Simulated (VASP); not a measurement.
## BaFe2S3 with r2SCAN + rVV10: from relaxation to properties

How well does r2SCAN + rVV10 reproduce what experiment finds for BaFe2S3? The cell is relaxed first, and properties follow on it. The steps: relaxing cell and atoms (r2SCAN + rVV10), second relaxation, density, ELF and potential (r2SCAN + rVV10), band structure (r2SCAN + rVV10), density of states (r2SCAN + rVV10) and zone-centre phonons (r2SCAN + rVV10). The start is a cell from a database of measured crystal structures.

Calculated with VASP 6.6.1; r2SCAN with rVV10, spin-polarised from a ferromagnetic start; plane waves and PAW (Ba_sv, Fe, S).

The experiments to compare with:

“Pressure-induced Superconductivity in the Iron-based Ladder Material BaFe2S3” (2015, arxiv:1507.05864) reports for BaFe2S3, orthorhombic ladder structure, by neutron powder diffraction, Rietveld (crushed crystals, sample 1): lattice constant a (a (rung direction)) 8.787 ± 0.001 Å at 295 K; lattice constant b (b (interlayer direction)) 11.225 ± 0.001 Å at 295 K; lattice constant c (c (leg direction)) 5.288 ± 0.001 Å at 295 K; moment of Fe (ordered moment per Fe, stripe-type order) 1.2 ± 0.06 μB at 4 K.

This is a report of a sequence of runs, with most program output left out.

## (1) Starting point

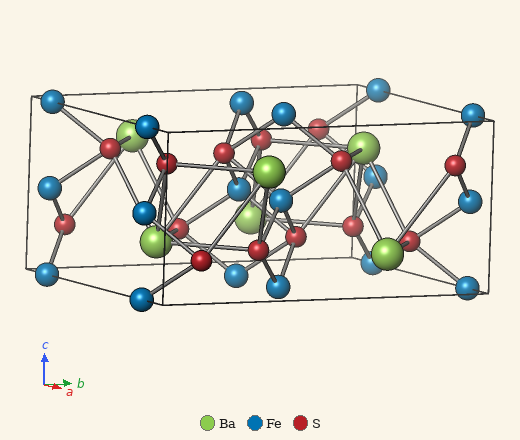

Start, viewed slightly off an axis; barium green, iron blue, sulfur red. This picture shows the conventional cell, with its axes. Some periodic images of atoms are drawn too.

Coordinates:

```
Ba Fe S
1.0
     4.39175   -5.60950    0.00000
     4.39175    5.60950    0.00000
     0.00000    0.00000    5.28600
Ba Fe S
2 4 6
Direct
  0.31410 0.68590 0.25000
  0.68590 0.31410 0.75000
  0.84640 0.84640 0.00000
  0.15360 0.15360 0.50000
  0.15360 0.15360 0.00000
  0.84640 0.84640 0.50000
  0.83060 0.58420 0.25000
  0.16940 0.41580 0.75000
  0.58420 0.83060 0.75000
  0.41580 0.16940 0.25000
  0.88530 0.11470 0.25000
  0.11470 0.88530 0.75000
```

## (2) Relaxing cell and atoms (r2SCAN + rVV10)

Properties are meant for the cell that this level of theory prefers, so cell and atoms are relaxed first (ISIF = 3) until forces and stress are small; EDIFFG sets the threshold. r2SCAN adds the kinetic-energy density, costs more than a GGA and is run with LASPH. LUSE_VDW switches on a nonlocal correlation term for dispersion.

The input, INCAR:

```
SYSTEM = BaFe2S3
PREC = Accurate
ENCUT = 400
EDIFF = 1E-06
NELM = 100
ISMEAR = 0
SIGMA = 0.05
LREAL = .FALSE.
ALGO = Normal
METAGGA = R2SCAN
LUSE_VDW = .TRUE.
IVDW_NL = 2
BPARAM = 11.95
CPARAM = 0.0093
LASPH = .TRUE.
NBANDS = 69
ISPIN = 2
MAGMOM = 0 0 3 3 3 3 0 0 0 0 0 0
LMAXMIX = 4
LORBIT = 11
LWAVE = .FALSE.
LCHARG = .FALSE.
KPAR = 4
NCORE = 2
IBRION = 2
NSW = 60
ISIF = 3
EDIFFG = -0.01
```

The input, POSCAR:

```
BaFe2S3
1.0
    4.3917500000     -5.6095000000      0.0000000000
    4.3917500000      5.6095000000      0.0000000000
    0.0000000000      0.0000000000      5.2860000000
Ba Fe S
2 4 6
Direct
    0.3141000000      0.6859000000      0.2500000000
    0.6859000000      0.3141000000      0.7500000000
    0.8464000000      0.8464000000      0.0000000000
    0.1536000000      0.1536000000      0.5000000000
    0.1536000000      0.1536000000      0.0000000000
    0.8464000000      0.8464000000      0.5000000000
    0.8306000000      0.5842000000      0.2500000000
    0.1694000000      0.4158000000      0.7500000000
    0.5842000000      0.8306000000      0.7500000000
    0.4158000000      0.1694000000      0.2500000000
    0.8853000000      0.1147000000      0.2500000000
    0.1147000000      0.8853000000      0.7500000000
```

The input, KPOINTS:

```
Automatic mesh
0
Gamma
3 3 4
0 0 0
```

PAW data sets: Ba_sv, Fe and S (PBE family, release 64).

Launch:

```console
mpirun -np 8 vasp_std
```

Run time: 27 min. Hardware: 8 MPI ranks of Intel Xeon 6975P-C (Granite Rapids), shared host; peak memory 4 GiB; 3.5 h of CPU time.

The magnetic state follows from one typed start and may not be the lowest. Experiment finds antiferromagnetic order in this phase (below 119 K, arxiv:1507.05864), so this ferromagnetic run describes another state. The k-mesh is coarse for a metal. Harder data sets than Ba_sv exist (the GW ones), and pressures, volumes and forces can shift noticeably with them. The PAW data sets were made with PBE, which is usual practice but a small mismatch for other functionals. The run keeps the 8 symmetry operations of its start, so it cannot find a distortion of lower symmetry.

Relaxation path (22 of 24):

| step | energy less that of the first step (eV) | largest force (eV/Å) | pressure (GPa) | volume (Å³) |
| --- | --- | --- | --- | --- |
| 1 | 0.0000 | 1.4708 | 2.87 | 260.45 |
| 2 | -0.1458 | 0.4312 | -1.84 | 275.36 |
| 3 | -0.1738 | 0.3882 | -0.58 | 271.06 |
| 4 | -0.2079 | 0.2120 | -0.25 | 269.60 |
| 5 | -0.2237 | 0.3942 | 0.14 | 267.92 |
| 6 | -0.2580 | 0.3823 | 0.01 | 267.60 |
| 8 | -0.3418 | 0.1883 | -0.16 | 264.09 |
| 9 | -0.3421 | 0.1718 | -0.07 | 263.80 |
| 10 | -0.3466 | 0.1164 | 0.00 | 263.84 |
| 11 | -0.3506 | 0.0782 | 0.13 | 263.90 |
| 12 | -0.3508 | 0.0923 | 0.17 | 263.92 |
| 13 | -0.3526 | 0.0700 | -0.01 | 264.55 |
| 14 | -0.3532 | 0.0666 | -0.19 | 265.23 |
| 15 | -0.3547 | 0.0834 | -0.08 | 264.94 |
| 16 | -0.3556 | 0.1298 | 0.05 | 264.55 |
| 17 | -0.3576 | 0.0847 | 0.01 | 264.54 |
| 19 | -0.3597 | 0.0387 | -0.07 | 264.50 |
| 20 | -0.3605 | 0.0243 | 0.00 | 264.06 |
| 21 | -0.3606 | 0.0183 | 0.06 | 263.79 |
| 22 | -0.3608 | 0.0173 | -0.05 | 264.03 |
| 23 | -0.3608 | 0.0169 | -0.05 | 264.04 |
| 24 | -0.3610 | 0.0082 | -0.01 | 263.89 |

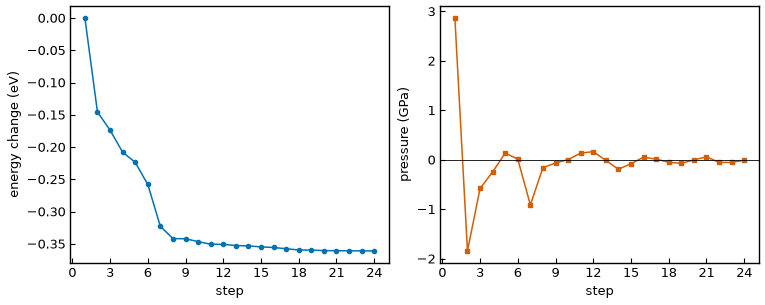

Energy and pressure along the relaxation.

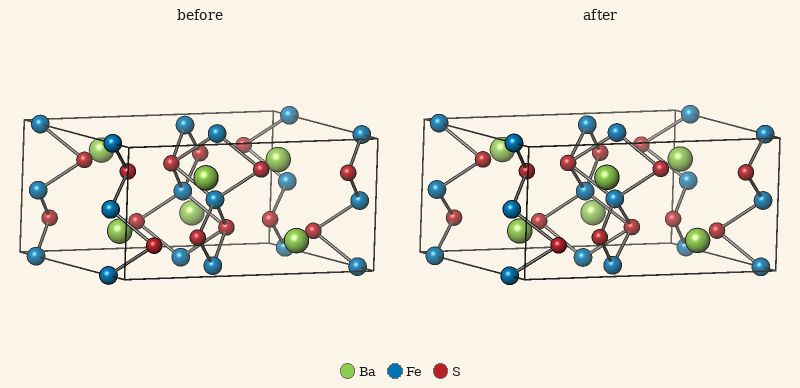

Before and after, at one scale.

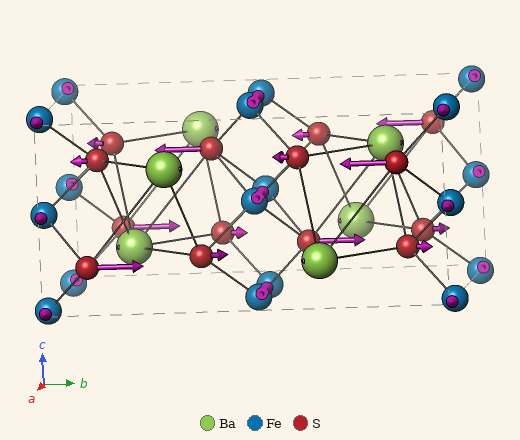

Displacements in the relaxation, exaggerated, measured against the changing cell; the longest in the cell stands for 0.19 Å. Some periodic images of atoms are drawn too.

| conventional cell, symmetrised | before | after | change |
| --- | --- | --- | --- |
| a (Å) | 8.784 | 8.782 | -0.0 % |
| b (Å) | 11.219 | 11.314 | +0.8 % |
| c (Å) | 5.286 | 5.312 | +0.5 % |
| volume (Å³/atom) | 21.70 | 21.99 | +1.3 % |

The atoms that moved most (Å, as changes of fractional coordinates times the final cell):

| atom | dx | dy | dz | length |
| --- | --- | --- | --- | --- |
| S11 | 0.000 | 0.187 | 0.000 | 0.187 |
| S12 | 0.000 | -0.187 | 0.000 | 0.187 |
| Fe4 | -0.103 | 0.000 | 0.000 | 0.103 |
| Fe5 | -0.103 | 0.000 | 0.000 | 0.103 |
| Fe6 | 0.103 | 0.000 | 0.000 | 0.103 |
| Fe3 | 0.103 | 0.000 | 0.000 | 0.103 |
| S8 | -0.021 | -0.068 | 0.000 | 0.071 |
| S10 | -0.021 | 0.068 | 0.000 | 0.071 |

Final coordinates:

```xyz
12
Lattice="4.3911 -5.6568 0.0000 4.3911 5.6568 0.0000 0.0000 0.0000 5.3119" Properties=species:S:1:pos:R:3 pbc="T T T"
Ba    4.3911    2.0910    1.3280
Ba    4.3911   -2.0910    3.9839
Fe    7.5365    0.0000    0.0000
Fe    1.2457    0.0000    2.6559
Fe    1.2457    0.0000    0.0000
Fe    7.5365    0.0000    2.6559
S     6.2336   -1.3261    1.3280
S     2.5487    1.3261    3.9839
S     6.2336    1.3261    3.9839
S     2.5487   -1.3261    1.3280
S     4.3911   -4.1716    1.3280
S     4.3911    4.1716    3.9839
```

This step gave:

```yaml
electrons: 88
bands: 69
irreducible_k_points: 12
symmetry_operations: 8
free_energy_toten: -170.1825 eV
energy_at_zero_smearing: -170.1808 eV
fermi_energy: 3.743 eV
pressure: -0.008250 GPa
moment_of_the_cell_from_the_last_line_of_the_log: 15.05 μB
metallic: yes
scf_cycles_over_all_ionic_steps: 225
```

Spin moment in the PAW sphere by atom:

| atom | spin moment in the PAW sphere (μB) |
| --- | --- |
| Ba1 | 0.03 |
| Ba2 | 0.03 |
| Fe3 | 3.25 |
| Fe4 | 3.25 |
| Fe5 | 3.25 |
| Fe6 | 3.25 |
| S7 | 0.18 |
| S8 | 0.18 |
| S9 | 0.18 |
| S10 | 0.18 |
| S11 | 0.16 |
| S12 | 0.16 |

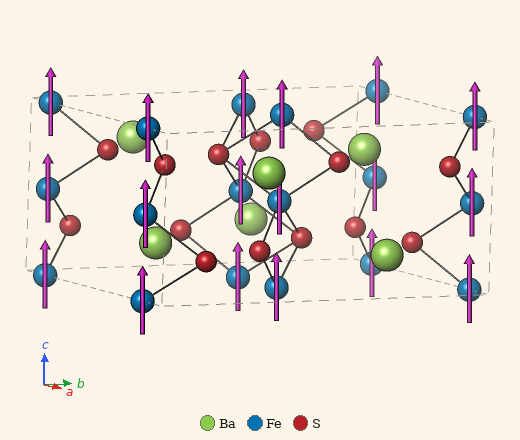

Spin moment in the PAW sphere as arrows, the longest 3.25 μB. Up and down stand for the sign. Arrows give size and sign along the axis of quantisation, drawn up and down the page. Some periodic images of atoms are drawn too.

It ends with a largest force of 0.008 eV/Å and a pressure of -0.01 GPa. The volume lies +1.3 % from that of the database's start.

## (3) Second relaxation

The basis stayed that of the start cell while the cell moved. A rerun from the cell reached resets it; the error of the finite cutoff stays.

INCAR is that of step 2.

The input, POSCAR:

```
BaFe2S3
1.0
    4.3911239071     -5.6567601445      0.0000000000
    4.3911239071      5.6567601445      0.0000000000
    0.0000000000      0.0000000000      5.3118836455
Ba Fe S
2 4 6
Direct
    0.3151726136      0.6848273864      0.2500000000
    0.6848273864      0.3151726136      0.7500000000
    0.8581544989      0.8581544989      0.0000000000
    0.1418455011      0.1418455011      0.5000000000
    0.1418455011      0.1418455011      0.0000000000
    0.8581544989      0.8581544989      0.5000000000
    0.8270045906      0.5925842256      0.2500000000
    0.1729954094      0.4074157744      0.7500000000
    0.5925842256      0.8270045906      0.7500000000
    0.4074157744      0.1729954094      0.2500000000
    0.8687308052      0.1312691948      0.2500000000
    0.1312691948      0.8687308052      0.7500000000
```

KPOINTS is that of step 2.

Launch:

```console
mpirun -np 8 vasp_std
```

It took 1.9 min on 8 MPI ranks; peak memory 3.9 GiB.

Little changed from the start: no atom moved by 0.005 Å and no cell edge by 0.1 %.

Numbers from this step:

```
free energy (TOTEN)             : -170.1853 eV
energy at zero smearing         : -170.1837 eV
pressure                        : 0.001862 GPa
SCF cycles over all ionic steps : 20
```

It ends with a largest force of 0.008 eV/Å and a pressure of 0.00 GPa. The volume moved by under 0.01 %: the run met its threshold at the first step.

## (4) Density, ELF and potential (r2SCAN + rVV10)

A single point on the relaxed cell gives a clean self-consistent state, with density, ELF and potential written out.

Changes to INCAR since step 3:

```diff
@@ -21,8 +21,6 @@
 LWAVE = .FALSE.
-LCHARG = .FALSE.
-KPAR = 4
+LCHARG = .TRUE.
 NCORE = 2
-IBRION = 2
-NSW = 60
-ISIF = 3
-EDIFFG = -0.01
+ISIF = 2
+LELF = .TRUE.
+LVHAR = .TRUE.
```

POSCAR is that of step 3.

KPOINTS is that of step 3.

Launch:

```console
mpirun -np 8 vasp_std
```

The job ended after 92 s (8 MPI ranks; peak memory 1.8 GiB).

With spin, VASP writes an ELF for each channel.

This step gave:

| Property | Result |
| --- | --- |
| SCF cycles | 20 |
| bands | 72 |
| pressure | -0.004767 GPa |

Valence electrons inside each PAW sphere by angular momentum. Sphere charges, by row:

| atom | s (e) | p (e) | d (e) | tot (e) |
| --- | --- | --- | --- | --- |
| Ba1 | 2.004 | 5.618 | 0.197 | 7.819 |
| Ba2 | 2.004 | 5.618 | 0.197 | 7.819 |
| Fe3 | 0.402 | 0.53 | 6.137 | 7.069 |
| Fe4 | 0.402 | 0.53 | 6.137 | 7.069 |
| Fe5 | 0.402 | 0.53 | 6.137 | 7.069 |
| Fe6 | 0.402 | 0.53 | 6.137 | 7.069 |
| S7 | 1.32 | 2.431 | 0 | 3.75 |
| S8 | 1.32 | 2.431 | 0 | 3.75 |
| S9 | 1.32 | 2.431 | 0 | 3.75 |
| S10 | 1.32 | 2.431 | 0 | 3.75 |
| S11 | 1.324 | 2.411 | 0 | 3.735 |
| S12 | 1.324 | 2.411 | 0 | 3.735 |

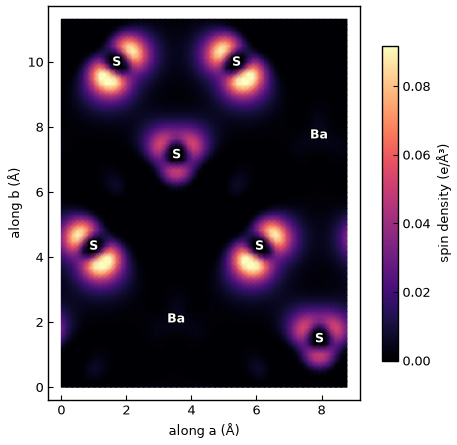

Spin density in the ab plane of the conventional cell at fractional z = 0.250, with atoms of Ba and S within 0.2 Å of it. The map starts off the cell's origin, so that atoms lie inside it.

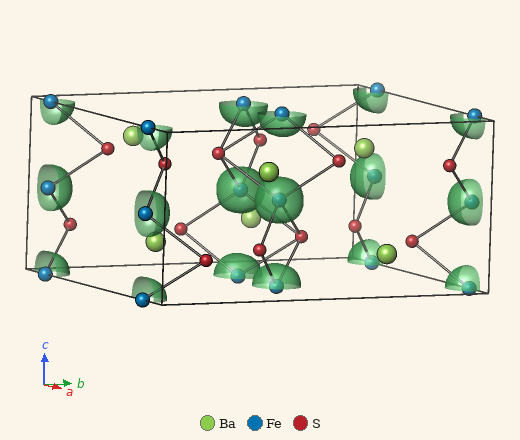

Surface of spin density = 0.48 e/Å³, which holds about 70 % of the integral of its size.

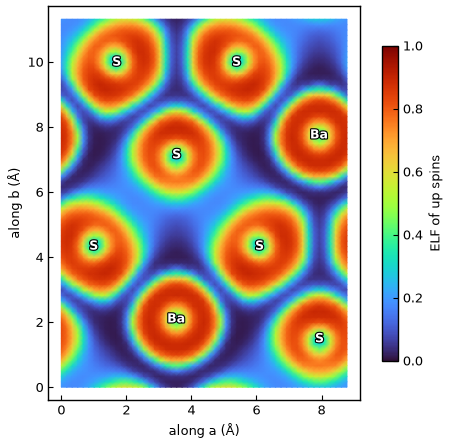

ELF of up spins in the ab plane of the conventional cell at fractional z = 0.250, with atoms of Ba and S within 0.2 Å of it. It is the smooth field of the valence electrons, not physical close to the nuclei. The map starts off the cell's origin, so that atoms lie inside it.

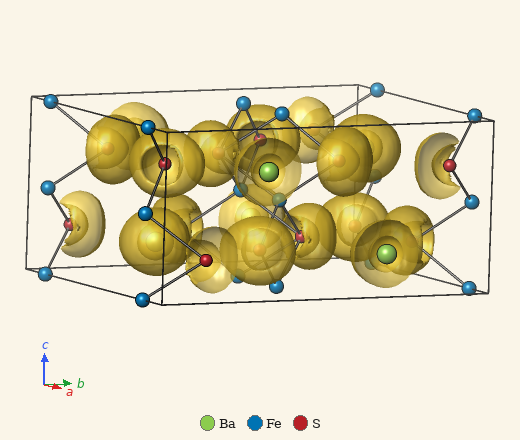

Surface of ELF of up spins = 0.82.

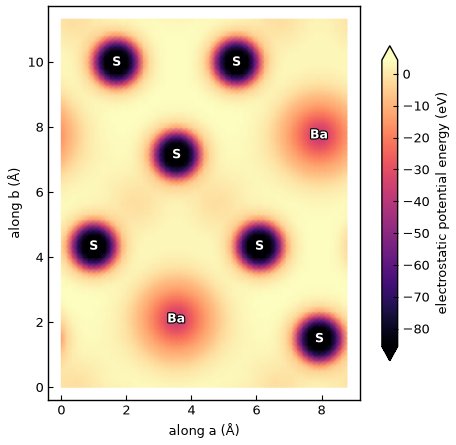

Electrostatic potential energy in the ab plane of the conventional cell at fractional z = 0.250, with atoms of Ba and S within 0.2 Å of it. With pseudopotentials it is smooth inside the atoms' cores, unlike the true potential. The map starts off the cell's origin, so that atoms lie inside it.

In this run the pressure is 0.00 GPa, small enough to go on.

## (5) Band structure (r2SCAN + rVV10)

Levels along the symmetry lines show where the bands peak and cross; KPOINTS_OPT computes them in the converged potential.

The input, INCAR:

```
SYSTEM = BaFe2S3
PREC = Accurate
ENCUT = 400
EDIFF = 1E-06
NELM = 100
ISMEAR = 0
SIGMA = 0.05
LREAL = .FALSE.
ALGO = Normal
METAGGA = R2SCAN
LUSE_VDW = .TRUE.
IVDW_NL = 2
BPARAM = 11.95
CPARAM = 0.0093
LASPH = .TRUE.
NBANDS = 87
ISPIN = 2
MAGMOM = 0.026 0.026 3.253 3.253 3.253 3.253 0.178 0.178 0.178 0.178 0.156 0.156
LMAXMIX = 4
LORBIT = 11
LWAVE = .FALSE.
LCHARG = .FALSE.
KPAR = 4
NCORE = 2
```

POSCAR is that of step 4.

KPOINTS is that of step 4.

The input, KPOINTS_OPT:

```
Line mode
12
Line-mode
Reciprocal
  0.00000000   0.00000000   0.00000000 GAMMA
  0.40064540   0.40064540   0.00000000 X

  0.40064540   0.40064540   0.00000000 X
  0.00000000   0.50000000   0.00000000 S

  0.00000000   0.50000000   0.00000000 S
  0.00000000   0.50000000   0.50000000 R

  0.00000000   0.50000000   0.50000000 R
  0.40064540   0.40064540   0.50000000 A

  0.40064540   0.40064540   0.50000000 A
  0.00000000   0.00000000   0.50000000 Z

  0.00000000   0.00000000   0.50000000 Z
  0.00000000   0.00000000   0.00000000 GAMMA

  0.00000000   0.00000000   0.00000000 GAMMA
 -0.50000000   0.50000000   0.00000000 Y

 -0.50000000   0.50000000   0.00000000 Y
 -0.40064540   0.59935460   0.00000000 X1

 -0.40064540   0.59935460   0.00000000 X1
 -0.40064540   0.59935460   0.50000000 A1

 -0.40064540   0.59935460   0.50000000 A1
 -0.50000000   0.50000000   0.50000000 T

 -0.50000000   0.50000000   0.50000000 T
 -0.50000000   0.50000000   0.00000000 Y

  0.00000000   0.00000000   0.50000000 Z
 -0.50000000   0.50000000   0.50000000 T
```

Launch:

```console
mpirun -np 8 vasp_std
```

The job ended after 8.7 min (8 MPI ranks; peak memory 4.2 GiB; 69 min of CPU time).

Numbers from this step:

```yaml
scf_cycles: 22
bands: 87
pressure: -0.005519 GPa
```

Spin up. The electronic bands at the labelled points (eV, zero at the Fermi level; # counts the bands kept):

| point | #35 | #36 | #37 | #38 | #39 | #40 | #41 | #42 |
| --- | --- | --- | --- | --- | --- | --- | --- | --- |
| Γ | -0.65 | -0.16 | -0.03 | 0.51 | 2.75 | 3.13 | 3.20 | 3.53 |
| X | -0.96 | -0.74 | -0.39 | -0.09 | 3.50 | 3.82 | 4.08 | 4.20 |
| S | -1.02 | -0.45 | -0.39 | 0.27 | 3.49 | 3.56 | 3.87 | 3.95 |
| R | -0.54 | -0.54 | -0.25 | -0.25 | 3.80 | 3.80 | 4.36 | 4.36 |
| A | -0.43 | -0.43 | -0.35 | -0.35 | 3.85 | 3.85 | 4.01 | 4.01 |
| Z | -0.35 | -0.35 | -0.25 | -0.25 | 3.57 | 3.57 | 3.79 | 3.79 |
| Γ | -0.65 | -0.16 | -0.03 | 0.51 | 2.75 | 3.13 | 3.20 | 3.53 |
| Y | -1.00 | -0.86 | -0.33 | -0.09 | 3.45 | 3.95 | 3.99 | 4.20 |
| X1 | -0.96 | -0.74 | -0.39 | -0.09 | 3.50 | 3.82 | 4.08 | 4.20 |
| A1 | -0.43 | -0.43 | -0.35 | -0.35 | 3.85 | 3.85 | 4.01 | 4.01 |
| T | -0.36 | -0.36 | -0.36 | -0.36 | 3.82 | 3.82 | 3.94 | 3.94 |
| Y | -1.00 | -0.86 | -0.33 | -0.09 | 3.45 | 3.95 | 3.99 | 4.20 |
| jump to Z | -0.35 | -0.35 | -0.25 | -0.25 | 3.57 | 3.57 | 3.79 | 3.79 |
| T | -0.36 | -0.36 | -0.36 | -0.36 | 3.82 | 3.82 | 3.94 | 3.94 |

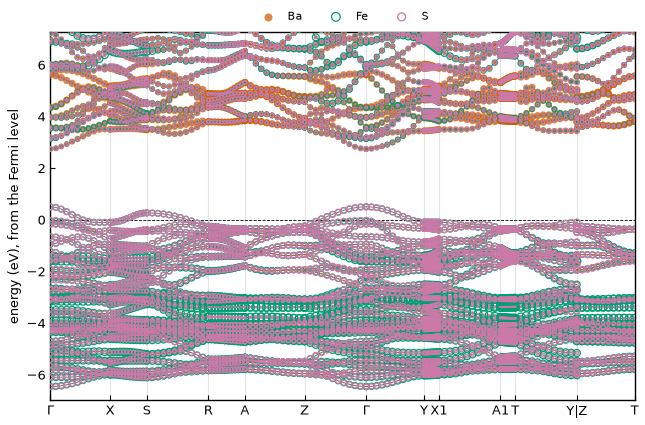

Electronic bands along the path; dots are coloured as in the legend, and their area grows with the weight.

Spin down. Electronic bands along the path, in eV, zero at the Fermi level; # counts the bands kept:

| point | #19 | #20 | #21 | #22 | #23 | #24 | #25 | #26 |
| --- | --- | --- | --- | --- | --- | --- | --- | --- |
| Γ | -1.51 | -0.70 | -0.61 | -0.57 | -0.37 | 0.58 | 0.92 | 1.07 |
| X | -1.46 | -0.69 | -0.49 | -0.41 | 0.16 | 0.56 | 0.96 | 1.32 |
| S | -1.60 | -0.62 | -0.53 | -0.45 | 0.04 | 0.55 | 0.92 | 1.28 |
| R | -0.84 | -0.84 | -0.18 | -0.18 | 0.32 | 0.32 | 1.07 | 1.07 |
| A | -0.89 | -0.89 | -0.11 | -0.11 | 0.37 | 0.37 | 1.01 | 1.01 |
| Z | -0.87 | -0.87 | -0.38 | -0.38 | 0.25 | 0.25 | 0.70 | 0.70 |
| Γ | -1.51 | -0.70 | -0.61 | -0.57 | -0.37 | 0.58 | 0.92 | 1.07 |
| Y | -1.38 | -0.76 | -0.48 | -0.35 | 0.16 | 0.57 | 0.97 | 1.33 |
| X1 | -1.46 | -0.69 | -0.49 | -0.41 | 0.16 | 0.56 | 0.96 | 1.32 |
| A1 | -0.89 | -0.89 | -0.11 | -0.11 | 0.37 | 0.37 | 1.01 | 1.01 |
| T | -0.90 | -0.90 | -0.11 | -0.11 | 0.39 | 0.39 | 0.96 | 0.96 |
| Y | -1.38 | -0.76 | -0.48 | -0.35 | 0.16 | 0.57 | 0.97 | 1.33 |
| jump to Z | -0.87 | -0.87 | -0.38 | -0.38 | 0.25 | 0.25 | 0.70 | 0.70 |
| T | -0.90 | -0.90 | -0.11 | -0.11 | 0.39 | 0.39 | 0.96 | 0.96 |

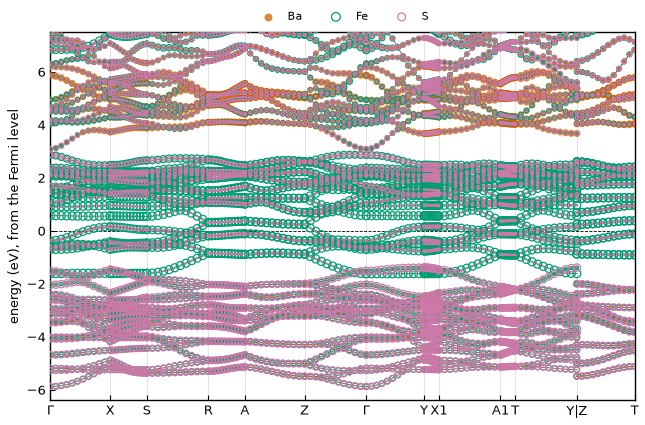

Electronic bands along the path; dots are coloured as in the legend, and their area grows with the weight.

There is no gap at this level.

Spin up: of the bands kept, 1 crosses the Fermi level on this path. Spin down: of the bands kept, 1 crosses the Fermi level on this path.

[end of part 1 of 2]

[Lines on the potential files, build, host, timing and source positions are cut from VASP's logs without a mark.]

[Logs are printed without paths, hosts, clocks, repeated set-up lines and the standing remarks that a program may print on its own settings, such as how far it seeks lower states.]

[Hosts, paths, dates, database ids (printed as entryN), source tags and the programs' standing remarks are cut or masked in the printed files.]

[A measured line is paired with the nearest computed mode of its activity, which favours agreement.]

[In band tables of VASP the shares of atoms and orbitals are scaled to a sum of 1 inside the atoms' spheres.]
